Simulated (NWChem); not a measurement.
# C2H5N (SMILES C=NC) at PBE/def2-SVP

We compute energy and one-electron properties of C2H5N. 

Program for the calculation: NWChem 7.3.0.

2 further runs of the same task are left out: 1 that didn't finish, 1 set aside as unsound or not needed.

### 1 The molecule

C2H5N has 8 atoms, charge 0, and is taken as a singlet. As SMILES, `C=NC`. The coordinates come from a PBE0-D4/def2-TZVP relaxation.

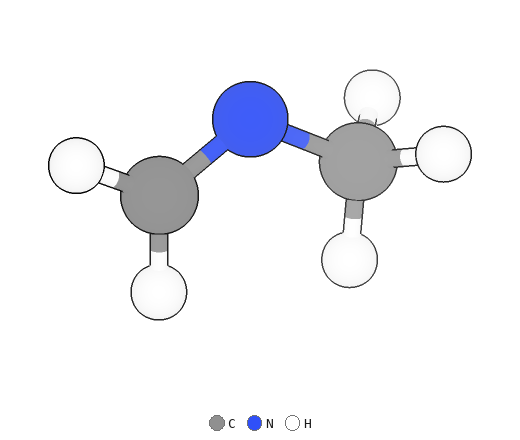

Viewed from a chosen angle; carbon grey, nitrogen blue, hydrogen white.

### 2 Energy and one-electron properties at PBE/def2-SVP

The input, c2h5n.nw:

```
start c2h5n
title "C2H5N"
memory stack 880 mb heap 220 mb global 1100 mb

geometry noautosym nocenter noautoz
 C    -0.710300    0.748600   -0.789300
 N     0.446000    0.313400   -0.558400
 C     0.623700   -0.564000    0.568100
 H    -1.585200    0.492200   -0.173900
 H    -0.872600    1.413800   -1.636900
 H    -0.302900   -0.759200    1.127700
 H     1.036200   -1.514100    0.218000
 H     1.365100   -0.130600    1.244700
end

basis spherical bse
 * library def2-SVP
end

dft
 xc xpbe96 cpbe96
 grid medium
 convergence energy 1e-08
 maxiter 100
 mulliken
 noprint "final vectors analysis"
end

property
 dipole
 quadrupole
 mulliken
end

task dft property
```

The run is started by

```sh
$ nwchem c2h5n.nw > c2h5n.out
```

Q: Predict the results. Wanted: total energy; dipole moment.

Answer, from the run:

At PBE/def2-SVP:

| quantity | value |
| --- | --- |
| total energy | -133.66050 Eh |
| dipole moment | 1.28 D |

**Reading.** Mulliken charges run from -0.19 on N2 to +0.06 on C3; they depend strongly on the basis. Experiment gives 1.53 D for the dipole moment (NIST CCCBDB), so the computed value is 0.25 D (16 %) too low.

**Sources of the measured values.**

NIST CCCBDB quotes, for the gas: dipole moment 1.53 D.

Cost: the NWChem run behind this (8 atoms in its input) took 13 s of wall time on one thread of Intel Xeon Platinum 8259CL (Skylake/Cascade Lake). The host was shared, so the time is rough.
